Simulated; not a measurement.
## Charge state +1 of H_i (bond centre, by O) in MgO (Fm-3m)

Wanted: the geometry of H_i (bond centre, by O) at charge +1 in MgO (Fm-3m), and the states that it brings. We take a cell of 32 host atoms with 1 H put in.

Method: plane-wave PAW DFT, LDA; relaxation and single points of a defect supercell at fixed charge in a uniform background.

## (1) The structure

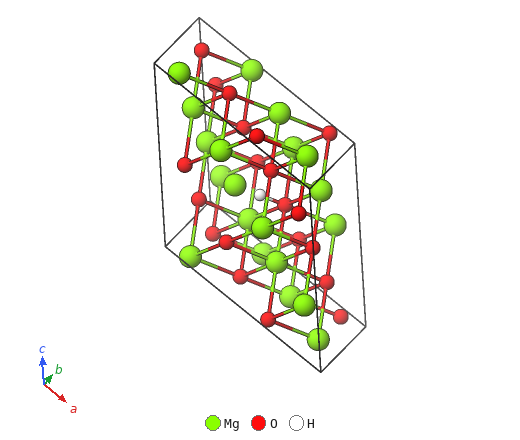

The starting structure, seen slightly off an axis (magnesium green, oxygen red, hydrogen white). Some periodic images of atoms are drawn too.

The cell holds 33 atoms: 16 Mg, 16 O and 1 H. Cell: a = 7.206 Å, b = 7.206 Å, c = 7.206 Å, α = 109.5°, β = 109.5°, γ = 109.5°. It derives from MgO (space group Fm-3m). Nearest the centre at fractional (0.375, 0.375, 0.500): H33 at 0.00 Å, Mg6 at 1.04 Å, O27 at 1.04 Å, Mg10 at 2.33 Å, O21 at 2.33 Å, O23 at 2.33 Å, O18 at 2.33 Å, Mg7 at 2.33 Å. The cell carries charge +1.

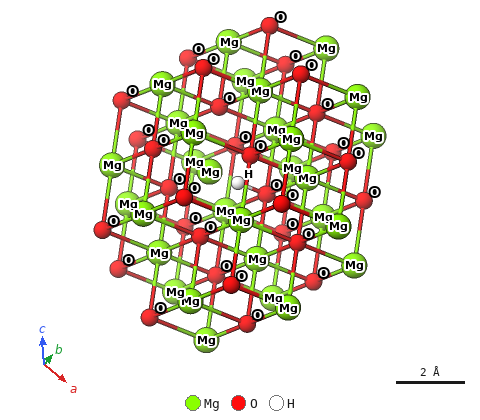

The atoms within 5 Å of the centre.

Screening for the image-charge correction: ε∞ = 3.24, ε0 = 10.37, from a response run on this crystal (DFPT, PBEsol) at that run's own cell.

The cell's shortest repeat is 7.2 Å.

## (2) Geometry, LDA

Random displacements of about 0.05 Å break the site symmetry at the start, so that the relaxation can reach a distorted minimum if there is one. Forces are taken at the zone centre alone. The cell holds 1 electron fewer than the neutral one, with a uniform background that keeps it neutral on the whole.

qp1.relax/input.yaml reads:

```yaml
crystal:
  lattice:
    - [-4.16059309, 4.16059309, 4.16059309]
    - [4.16059309, -4.16059309, 4.16059309]
    - [4.16059309, 4.16059309, -4.16059309]
  atoms:
    - { symbol: Mg, position: [0.0, 0.0, 0.0] }
    - { symbol: Mg, position: [0.0, 0.25, 0.75] }
    - { symbol: Mg, position: [0.0, 0.5, 0.5] }
    - { symbol: Mg, position: [0.0, 0.75, 0.25] }
    - { symbol: Mg, position: [0.25, 0.0, 0.75] }
    - { symbol: Mg, position: [0.25, 0.25, 0.5] }
    - { symbol: Mg, position: [0.25, 0.5, 0.25] }
    - { symbol: Mg, position: [0.25, 0.75, 0.0] }
    - { symbol: Mg, position: [0.5, 0.0, 0.5] }
    - { symbol: Mg, position: [0.5, 0.25, 0.25] }
    - { symbol: Mg, position: [0.5, 0.5, 0.0] }
    - { symbol: Mg, position: [0.5, 0.75, 0.75] }
    - { symbol: Mg, position: [0.75, 0.0, 0.25] }
    - { symbol: Mg, position: [0.75, 0.25, 0.0] }
    - { symbol: Mg, position: [0.75, 0.5, 0.75] }
    - { symbol: Mg, position: [0.75, 0.75, 0.5] }
    - { symbol: O, position: [0.0, 0.0, 0.5] }
    - { symbol: O, position: [0.0, 0.25, 0.25] }
    - { symbol: O, position: [0.0, 0.5, 0.0] }
    - { symbol: O, position: [0.0, 0.75, 0.75] }
    - { symbol: O, position: [0.25, 0.0, 0.25] }
    - { symbol: O, position: [0.25, 0.25, 0.0] }
    - { symbol: O, position: [0.25, 0.5, 0.75] }
    - { symbol: O, position: [0.25, 0.75, 0.5] }
    - { symbol: O, position: [0.5, 0.0, 0.0] }
    - { symbol: O, position: [0.5, 0.25, 0.75] }
    - { symbol: O, position: [0.5, 0.5, 0.5] }
    - { symbol: O, position: [0.5, 0.75, 0.25] }
    - { symbol: O, position: [0.75, 0.0, 0.75] }
    - { symbol: O, position: [0.75, 0.25, 0.5] }
    - { symbol: O, position: [0.75, 0.5, 0.25] }
    - { symbol: O, position: [0.75, 0.75, 0.0] }
  supercell: [1, 1, 1]
  defects: [{ interstitial: { symbol: H, position: [0.375, 0.375, 0.5] } }]
total_charge: 1
basis:
  ecutwfc: 420
  xc_grid: 2
hamiltonian:
  xc: lda
  pseudopotentials: { kind: paw, paw: { folder: soft_1 }, xc_functional: pbe }
kpoints:
  mp_grid: { grid: [1, 1, 1] }
scf:
  occupations: { method: fixed }
  max_iter: 100
output:
  forces: true
  charged_corrections: { epsilon: 3.24, static_epsilon: 10.37 }
relax:
  f_tol: 0.01
  max_steps: 80
  random_displacement: { amplitude: 0.05, seed: 5932 }
checkpoint:
  write: "../qp1.relax.run"
  compress: false
  write_wavefunctions: true
  write_every: 100000
```

Command:

```sh
$ dft run input.yaml --threads 8 --pin off --max-ram 15073MiB --backend cpu --events-out ev --progress --plain --runs-dir out
```

Numbers of over 12 decimals in the logs are rounded to 6 here.

Output:

```text
[... repeated set-up lines and file paths are left out, and long positions are rounded to six places ...]
Engine: dft, x86_64-unknown-linux-gnu
Pseudopotentials: kind: paw
Pseudopotential: Mg, paw, valence charge 10, recommended cutoff 420 eV (normal), soft_1/Mg.paw
Pseudopotential: O, paw, valence charge 6, recommended cutoff 420 eV (normal), soft_1/O.paw
Pseudopotential: H, paw, valence charge 1, recommended cutoff 420 eV (normal), soft_1/H.paw
Functional definition: SPW92
  exchange = slater_x
  correlation = pw_c
Crystal: 33 atoms, lattice volume = 288.088 Å³
Basis set: ecut = 420 eV, 5481 PW (Γ), exchange–correlation on 100×100×100 points (8 copies of the dense FFT grid, shifted against one another)
Bands: 161, of which v1, the nominal top of the filled ones, is band 128 counted from 1 (127 counted from 0)
Symmetry: 1 space group operations
k-points: 1
Non-local potential: Mg, projectors of the file, l = 0: 3, l = 1: 2, l = 2: 1
Non-local potential: O, projectors of the file, l = 0: 2, l = 1: 2, l = 2: 1
Non-local potential: H, projectors of the file, l = 0: 2, l = 1: 1
PAW form: soft (Blöchl's): semilocal exchange-correlation on the pseudo side does not see the compensation charge
PAW frozen core: Mg, regenerated for the run's functional, and the local potential with it (the file was generated under x = pbe(κ = 0.804, μ = 0.219515), c = pbe(β = 0.066725))
PAW frozen core: O, regenerated for the run's functional, and the local potential with it (the file was generated under x = pbe(κ = 0.804, μ = 0.219515), c = pbe(β = 0.066725))
PAW one-centre angular grid: Mg, 110 points (default); XC on 64 Gauss nodes
PAW one-centre angular grid: O, 110 points (default); XC on 64 Gauss nodes
PAW one-centre angular grid: H, 110 points (default); XC on 64 Gauss nodes
Initial density: superposition of atomic densities (chi_scale 0.1, normalization cell, long waves kept (reshape's long-wave potential 0.04 eV rms))
Initial wavefunctions: pseudopotential atomic-orbital guess
Functional: x = slater, c = lda
SCF iter   1: F=—  HF=-39381.325155 eV  |F-HF|=—  |Δ(HF+E_count)|=         —  Δρ=8.00e-2  dr2=1.13e1  ethr=3.10e-3  ⟨swp⟩=5.0  Hψ=480  notcnv=0  defer=31
preconditioner: auto → Resta (q_TF=auto, 2.675 Å⁻¹)  ε∞=3.3  [insulator: Δε(μ)=4.452 eV  Ē_g=16.394 eV  n_scr=86 (ndim 8)  ℏωp=24.8 eV  f_vac=0.000  ε∞_Penn≈3.3]
SCF iter   2: F=—  HF=-39379.209911 eV  |F-HF|=—  |Δ(HF+E_count)|=    2.12e0  Δρ=4.00e-2  dr2=3.08e0  ethr=3.10e-3  ⟨swp⟩=2.0  Hψ=280  notcnv=0  defer=31
SCF iter   3: F=—  HF=-39379.025871 eV  |F-HF|=—  |Δ(HF+E_count)|=   1.84e-1  Δρ=1.38e-2  dr2=4.37e-1  ethr=1.20e-3  ⟨swp⟩=2.0  Hψ=284  notcnv=0  defer=31
SCF iter   4: F=—  HF=-39378.941739 eV  |F-HF|=—  |Δ(HF+E_count)|=   8.41e-2  Δρ=3.53e-3  dr2=2.45e-2  ethr=1.71e-4  ⟨swp⟩=3.0  Hψ=202  notcnv=0  defer=31
SCF iter   5: F=—  HF=-39378.938265 eV  |F-HF|=—  |Δ(HF+E_count)|=   3.47e-3  Δρ=9.19e-4  dr2=1.63e-3  ethr=9.56e-6  ⟨swp⟩=2.0  Hψ=237  notcnv=0  defer=31
SCF iter   6: F=—  HF=-39378.938504 eV  |F-HF|=—  |Δ(HF+E_count)|=   2.39e-4  Δρ=5.47e-4  dr2=5.94e-4  ethr=6.35e-7  ⟨swp⟩=2.0  Hψ=243  notcnv=0  defer=31
SCF iter   7: F=—  HF=-39378.938377 eV  |F-HF|=—  |Δ(HF+E_count)|=   1.27e-4  Δρ=6.70e-5  dr2=6.83e-6  ethr=2.32e-7  ⟨swp⟩=2.0  Hψ=195  notcnv=0  defer=31
SCF iter   8: F=-39378.938377 eV  HF=-39378.938378 eV  |F-HF|=9.18e-7  |Δ(HF+E_count)|=   1.14e-6  Δρ=2.86e-5  dr2=1.47e-6  ethr=9.77e-10  ⟨swp⟩=4.0  Hψ=548  notcnv=0
SCF 1 converged in 8 iterations: F = -39378.938377 eV  dr2 = 1.47e-6
  greatest PAW one-centre occupation: 1.003 electrons in one spin orbital (limit 2), on the Mg atom at site 5 (counted from 0), in its partial waves of l = 1
relax step   1: F+E_penalty+E_count = -39378.93837749 eV  Δ(F+E_penalty+E_count) = +0.000e0 eV  max|allowed force component| = 2.072e1 eV/Å  Δτ_max = 0.0000 Å  (8 SCF iters, dr2 threshold 2.50e-6 eV, accepted)
[... the SCF cycles and remarks between the steps are left out from here to the last step ...]
relax step   2: F+E_penalty+E_count = -39382.05150124 eV  Δ(F+E_penalty+E_count) = -3.113e0 eV  max|allowed force component| = 1.140e1 eV/Å  Δτ_max = 0.0920 Å  (6 SCF iters, dr2 threshold 1.00e-4 eV, accepted)
relax step   3: F+E_penalty+E_count = -39384.06656269 eV  Δ(F+E_penalty+E_count) = -2.015e0 eV  max|allowed force component| = 3.725e0 eV/Å  Δτ_max = 0.2000 Å  (6 SCF iters, dr2 threshold 1.00e-4 eV, accepted)
relax step   4: F+E_penalty+E_count = -39384.59289513 eV  Δ(F+E_penalty+E_count) = -5.263e-1 eV  max|allowed force component| = 1.130e0 eV/Å  Δτ_max = 0.1947 Å  (6 SCF iters, dr2 threshold 1.00e-4 eV, accepted)
relax step   5: F+E_penalty+E_count = -39384.83364720 eV  Δ(F+E_penalty+E_count) = -2.408e-1 eV  max|allowed force component| = 7.104e-1 eV/Å  Δτ_max = 0.2000 Å  (5 SCF iters, dr2 threshold 1.00e-4 eV, accepted)
relax step   6: F+E_penalty+E_count = -39384.98353268 eV  Δ(F+E_penalty+E_count) = -1.499e-1 eV  max|allowed force component| = 3.541e-1 eV/Å  Δτ_max = 0.2000 Å  (5 SCF iters, dr2 threshold 4.65e-5 eV, accepted)
relax step   7: F+E_penalty+E_count = -39385.02881883 eV  Δ(F+E_penalty+E_count) = -4.529e-2 eV  max|allowed force component| = 7.529e-2 eV/Å  Δτ_max = 0.1910 Å  (5 SCF iters, dr2 threshold 3.12e-5 eV, accepted)
relax step   8: F+E_penalty+E_count = -39385.00750280 eV  Δ(F+E_penalty+E_count) = +2.132e-2 eV  max|allowed force component| = 6.621e-1 eV/Å  Δτ_max = 0.0497 Å  (6 SCF iters, dr2 threshold 3.54e-7 eV, rejected (line search))
SCF iter   1: F=—  HF=-39385.030817 eV  |F-HF|=—  |Δ(HF+E_count)|=         —  Δρ=2.36e-3  dr2=7.25e-3  ethr=2.80e-5  ⟨swp⟩=7.0  Hψ=285  notcnv=0  defer=31
SCF iter   2: F=—  HF=-39385.029414 eV  |F-HF|=—  |Δ(HF+E_count)|=   1.40e-3  Δρ=1.07e-3  dr2=1.19e-3  ethr=2.83e-6  ⟨swp⟩=2.0  Hψ=237  notcnv=0  defer=31
SCF iter   3: F=—  HF=-39385.029212 eV  |F-HF|=—  |Δ(HF+E_count)|=   2.02e-4  Δρ=3.86e-4  dr2=2.07e-4  ethr=4.65e-7  ⟨swp⟩=2.0  Hψ=185  notcnv=0  defer=31
SCF iter   4: F=—  HF=-39385.029173 eV  |F-HF|=—  |Δ(HF+E_count)|=   3.92e-5  Δρ=5.33e-5  dr2=6.91e-6  ethr=8.09e-8  ⟨swp⟩=2.0  Hψ=245  notcnv=0  defer=29
SCF iter   5: F=—  HF=-39385.029167 eV  |F-HF|=—  |Δ(HF+E_count)|=   6.31e-6  Δρ=3.23e-5  dr2=2.35e-6  ethr=2.70e-9  ⟨swp⟩=2.0  Hψ=197  notcnv=0  defer=28
SCF iter   6: F=-39385.029166 eV  HF=-39385.029166 eV  |F-HF|=3.89e-8  |Δ(HF+E_count)|=   6.37e-7  Δρ=5.87e-6  dr2=7.75e-8  ethr=3.91e-11  ⟨swp⟩=3.0  Hψ=614  notcnv=0
SCF 9 converged in 6 iterations: F = -39385.029166 eV  dr2 = 7.75e-8
relax step   9: F+E_penalty+E_count = -39385.02916616 eV  Δ(F+E_penalty+E_count) = -3.473e-4 eV  max|allowed force component| = 5.192e-3 eV/Å  Δτ_max = 0.0115 Å  (6 SCF iters, accepted)
NSCF: frozen V_eff on 1 k-points
the search or the solves at the SCF's close seem to have found levels that the self-consistency loop had missed (the run counts 1). By its estimate they hold under 1e-12 electrons; where the run keeps them, the occupations were computed again with them
SCF converged after 6 iterations
Free energy (F): -39385.029166 eV
Harris-Foulkes:  -39385.029166 eV  (|F-HF|=3.89e-8)
Internal energy: -39385.029166 eV  (E = F + TS)
E sigma→0 (E₀):  -39385.029166 eV
Fermi energy:    8.222993 eV
--- Per-component energies (eV) ---
  E_band       = -4616.111508
  E_kinetic    = 3902.052068
  E_local      = -26713.705298  (includes V_loc(G=0)·N_el)
  E_nonlocal   = 3989.513680
  E_hartree    = 8830.294008
  E_xc         = -1592.386372
  E_vxc        = -2054.521102  (∫ρ·V_xc dr)
  E_paw        = -6899.246286  (= ΣΔE_a)
  E_vpaw       = -1400.048620  (= ΣTr[D̂ρ^β])
  E_aug_tail   = 0.011691  (compensation charges beyond the density's cutoff)
  E_ewald      = -20905.521071
  E_core_change = 3.958414  (= ΣΔE_core)
  E_smearing   = -0.000000  (= −TS)
  E_closure    = 0.000000  (closes the sum)
  E_deformation_potential = 19.072732  (in the stress; not in F)
  Σ components = -39385.029166   (vs F -39385.029166, Δ=0.00e0)
--- Forces (eV/Å), atoms counted from 1 ---
  atom   1  Mg     0.00006569     0.00006017    -0.00023235
  atom   2  Mg     0.00045319    -0.00014341     0.00000067
  atom   3  Mg    -0.00001949     0.00026462     0.00016676
  atom   4  Mg    -0.00049782    -0.00001554     0.00023136
  atom   5  Mg    -0.00011527     0.00013293    -0.00015243
  atom   6  Mg    -0.00003478     0.00026396     0.00044667
  atom   7  Mg     0.00024094    -0.00022687     0.00028641
  atom   8  Mg     0.00001003     0.00014540    -0.00036447
  atom   9  Mg    -0.00040764    -0.00000077    -0.00019603
  atom  10  Mg     0.00031803    -0.00023760    -0.00005708
  atom  11  Mg     0.00057956    -0.00011892     0.00010807
  atom  12  Mg    -0.00031234    -0.00012824     0.00017419
  atom  13  Mg    -0.00004139    -0.00011548    -0.00016216
  atom  14  Mg    -0.00012383     0.00016347     0.00032512
  atom  15  Mg     0.00024533    -0.00023160    -0.00006685
  atom  16  Mg     0.00026175    -0.00040083    -0.00043981
  atom  17  O      0.00000050     0.00015584     0.00037037
  atom  18  O      0.00002689     0.00026529     0.00000041
  atom  19  O      0.00008201    -0.00009747    -0.00012824
  atom  20  O      0.00037033    -0.00006363     0.00002854
  atom  21  O      0.00012495    -0.00045916     0.00003549
  atom  22  O     -0.00012116     0.00043755     0.00009336
  atom  23  O     -0.00034813     0.00012255     0.00015365
  atom  24  O      0.00009977     0.00010932    -0.00036196
  atom  25  O      0.00019595    -0.00002082    -0.00017566
  atom  26  O      0.00069772     0.00015709    -0.00028053
  atom  27  O      0.00395711    -0.00357205     0.00418872
  atom  28  O     -0.00026058     0.00019516    -0.00012777
  atom  29  O     -0.00002943     0.00051090    -0.00005249
  atom  30  O      0.00004557    -0.00011671     0.00027091
  atom  31  O     -0.00001889    -0.00026366    -0.00048867
  atom  32  O     -0.00029556    -0.00014297     0.00005368
  atom  33  H     -0.00519308     0.00339138    -0.00365421
  max |Σ_I F_I| component: 4.41e-5 eV/Å
--- Charged-cell corrections in eV (Makov–Payne, q = +1.000 e, ε = 10.370) ---
  F (periodic)     = -39385.029166  (uncorrected; the corrections below are reported, never added to it)
  E_corr1          = +0.303646  (monopole, q²α_M/2εL)
  F Makov-Payne    = -39384.725520  (F + E_corr1; no measured alignment; for a localised charge, not one spread in a band: unchecked)
  no potential alignment in this run, which stands beside a crystal: run the host's input off dft write-host-input, and read the two finished runs by dft place-levels (neither reads a slab, a wire or a sheet, whose cell leaves a vacuum)
--- Band table (eV) ---
  k-point 0: bands = ["-63.2523", "-63.2515", "-63.2513", "-63.1321", [... 153 left out ...] "20.0981", "20.3732", "21.1904", "21.3610"]
--- Relaxed structure (9 steps of the walk, 8 accepted, 0 SCFs on fresh bases) ---
  F+E_penalty+E_count = -39385.02916616 eV   max|allowed force component| = 5.192e-3 eV/Å
  atoms:
    - { symbol: Mg, position: [-0.000457, 0.002512, 0.001207] }
    - { symbol: Mg, position: [-0.003779, 0.248850, 0.751109] }
    - { symbol: Mg, position: [-0.003298, 0.501092, 0.499788] }
    - { symbol: Mg, position: [2.8201395306903798e-5, 0.750760, 0.253019] }
    - { symbol: Mg, position: [0.246811, -0.002456, 0.746576] }
    - { symbol: Mg, position: [0.221072, 0.237296, 0.499774] }
    - { symbol: Mg, position: [0.242432, 0.498251, 0.244100] }
    - { symbol: Mg, position: [0.251352, 0.750765, 0.001699] }
    - { symbol: Mg, position: [0.498125, 0.001151, 0.499793] }
    - { symbol: Mg, position: [0.498126, 0.237323, 0.222806] }
    - { symbol: Mg, position: [0.498124, 0.501085, -0.001636] }
    - { symbol: Mg, position: [0.498123, 0.753949, 0.755488] }
    - { symbol: Mg, position: [0.744899, -0.002463, 0.248474] }
    - { symbol: Mg, position: [0.749435, 0.248854, -0.002110] }
    - { symbol: Mg, position: [0.775176, 0.514343, 0.776827] }
    - { symbol: Mg, position: [0.753820, 0.753946, 0.499792] }
    - { symbol: O, position: [-0.006706, -0.003494, 0.499792] }
    - { symbol: O, position: [-0.002962, 0.250061, 0.250725] }
    - { symbol: O, position: [0.002954, 0.501333, 0.004621] }
    - { symbol: O, position: [-0.000796, 0.751140, 0.751806] }
    - { symbol: O, position: [0.253135, 0.010226, 0.254808] }
    - { symbol: O, position: [0.249063, 0.250063, -0.001289] }
    - { symbol: O, position: [0.246102, 0.499124, 0.748850] }
    - { symbol: O, position: [0.250029, 0.748709, 0.499794] }
    - { symbol: O, position: [0.498126, -0.003478, -0.005025] }
    - { symbol: O, position: [0.498125, 0.255225, 0.744750] }
    - { symbol: O, position: [0.498114, 0.495851, 0.499789] }
    - { symbol: O, position: [0.498125, 0.748704, 0.251693] }
    - { symbol: O, position: [0.746217, -0.003197, 0.747887] }
    - { symbol: O, position: [0.743113, 0.255217, 0.499799] }
    - { symbol: O, position: [0.747187, 0.499127, 0.247775] }
    - { symbol: O, position: [0.750144, 0.751144, 0.000872] }
    - { symbol: H, position: [0.498130, 0.358047, 0.499902] }
```

It took 7.7 s on 8 threads of Intel Xeon at 2.80GHz (Skylake/Cascade Lake), shared host; peak memory 0.51 GiB.

Relaxation path:

```tsv
step	energy less that of the first step (eV)	largest force component (eV/Å)
1	0.0000	20.7208
2	-3.1131	11.3969
3	-5.1282	3.7252
4	-5.6545	1.1304
5	-5.8953	0.7104
6	-6.0452	0.3541
7	-6.0904	0.0753
8	-6.0691	0.6621
9	-6.0908	0.0052
```

Relaxation step 8 was tried and not accepted.

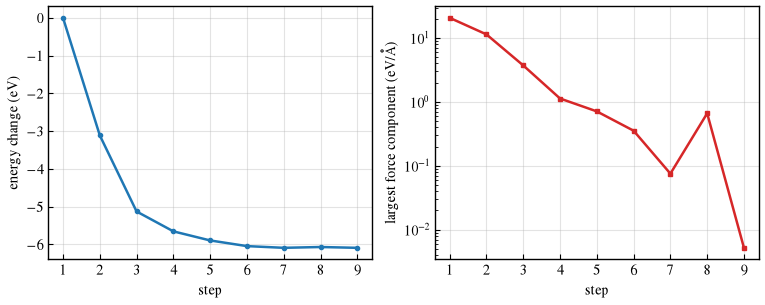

Energy and largest force along the relaxation.

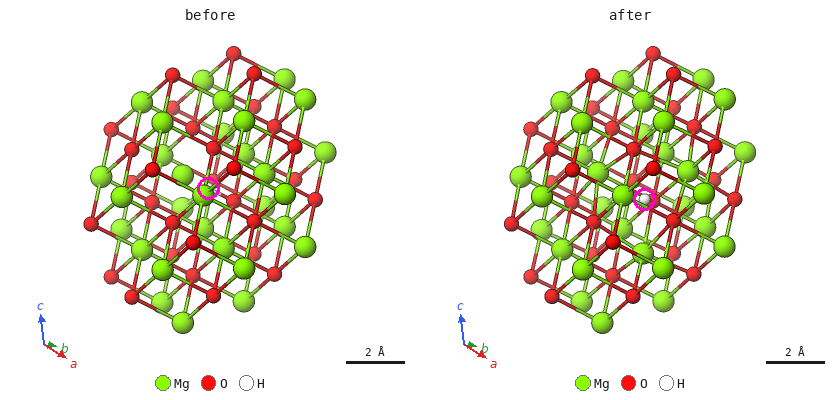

Before and after: the atoms that start within 5 Å of the centre. H33, which moves most, is ringed if it is among them. H lies hidden behind other atoms in this view.

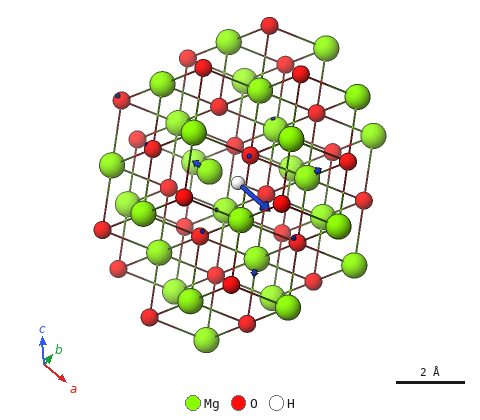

Displacements in the relaxation from the typed sites near the centre, exaggerated, the mean shift taken out; the longest in the cell stands for 0.92 Å.

The atoms that moved most (Å, from the sites as typed, ahead of the random displacement, the mean shift of all atoms taken out):

```tsv
atom	dx	dy	dz	length
H33	-0.572	0.573	0.435	0.920
Mg6	0.077	-0.078	-0.179	0.210
Mg15	0.077	0.148	0.046	0.173
Mg10	-0.147	-0.077	0.046	0.173
O30	0.060	-0.060	-0.013	0.086
O26	0.019	-0.060	0.029	0.070
O21	0.060	-0.019	0.029	0.069
Mg12	0.058	-0.011	-0.021	0.062
```

The relaxed structure:

```xyz
33
Lattice="-4.1606 4.1606 4.1606 4.1606 -4.1606 4.1606 4.1606 4.1606 -4.1606" Properties=species:S:1:pos:R:3 pbc="T T T"
Mg    0.0174   -0.0073    0.0035
Mg    4.1761    2.0740   -2.1054
Mg    4.1780   -0.0191   -0.0083
Mg    4.1762   -2.0708    2.0710
Mg    2.0691    4.1433   -2.0895
Mg    2.1469    2.0119   -0.1723
Mg    2.0800   -0.0488    2.0661
Mg    2.0849   -2.0708    4.1623
Mg    0.0117    4.1471   -0.0022
Mg   -0.1581    2.0121    2.1329
Mg    0.0055   -0.0191    4.1641
Mg    4.2077    2.0789    2.0661
Mg   -2.0757    4.1433    2.0552
Mg   -2.0915    2.0739    4.1623
Mg    2.1468    4.3173    2.1331
Mg    2.0800    2.0789    4.1938
O     2.0928    2.0661   -2.1219
O     2.0959   -0.0096   -0.0151
O     2.0928   -2.0543    2.0789
O     6.2565   -0.0005   -0.0061
O     0.0495    2.0708    0.0356
O    -0.0012   -0.0095    2.0820
O     4.1684    2.0629   -0.0151
O     4.1542    0.0046    2.0759
O    -2.1079    2.0661    2.0789
O     2.0880    4.1092    0.0358
O     2.0700    2.0888    2.0561
O     2.0898    0.0046    4.1404
O    -0.0064    6.2297   -0.0203
O     0.0495    4.1094    2.0742
O    -0.0012    2.0630    4.1545
O     0.0078   -0.0005    6.2426
H     1.4971    2.6627    1.4823
```

The largest force component ends at 0.0052 eV/Å, within the tolerance of 0.01 eV/Å. The energy fell by 6.09 eV, counted from the randomly displaced start.

Neighbours of H33 at the end:

```tsv
atom	distance (Å)
O27	0.993
Mg15	1.893
Mg6	1.893
Mg10	1.894
O26	2.129
O30	2.130
O21	2.130
Mg9	2.572
```

[end of part 1 of 2]

[Logs are printed without paths, hosts, clocks, repeated set-up lines and the standing remarks that a program may print on its own settings, such as how far it seeks lower states.]

[Hosts, paths, dates, database ids (printed as entryN), source tags and the programs' standing remarks are cut or masked in the printed files.]

[A defect's name tells the site on which it was built; relaxed atoms can leave that site.]

[For some hosts the program warned that the k-mesh of the response run may be too coarse for force constants and the static dielectric constant; such warnings are not shown here.]
